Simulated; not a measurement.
# NaHF₂: the ²³Na central transition at 11.7 and 23.5 T

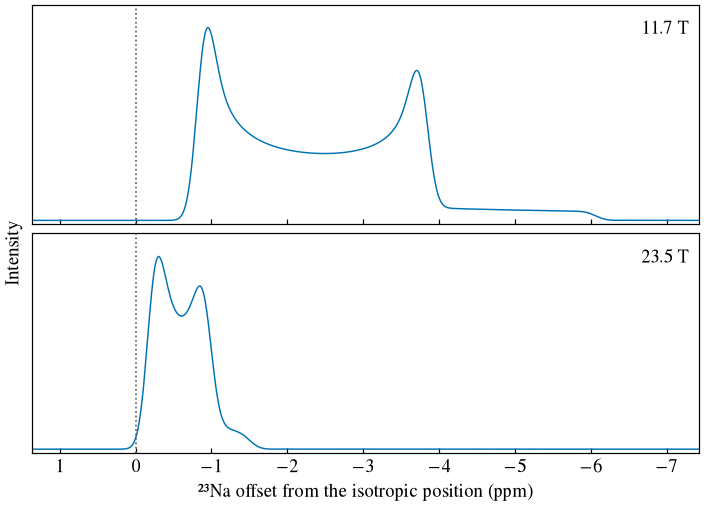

NaHF₂ (space group C2, No. 5). The field gradients at the nuclei come from a PBEsol calculation by the program. ²³Na has spin 3/2. Drawn is its central transition under fast spinning, to second order in the quadrupolar coupling, with 0.25 ppm of broadening; dotted lines mark the isotropic shift.

| site | neighbours | atoms in the computed cell | C_Q (MHz) | η |
| --- | --- | --- | --- | --- |
| Na | six F at 2.30 to 2.52 Å | 1 | 1.30 | 0.02 |

One site gives one such line: its steps and horns come from crystallites in all orientations, not from several sites. The second-order effect pulls the line to the right of its isotropic position, the centre of gravity of Na by 2.4 ppm at 11.7 T and by 0.6 ppm at 23.5 T. In ppm it falls with the square of the field, so the width shrinks by the same factor, 4.0. The structure is taken as given: this run doesn't tell whether it is the form that the compound takes at room conditions.

Cost of the run (SCF and fields at the nuclei, PBEsol, NaHF2, 4 atoms, k-mesh 5×5×6, cutoff 420 eV): 0.55 s of wall time on 4 threads of Intel Xeon Platinum 8559C (Emerald Rapids), shared host.
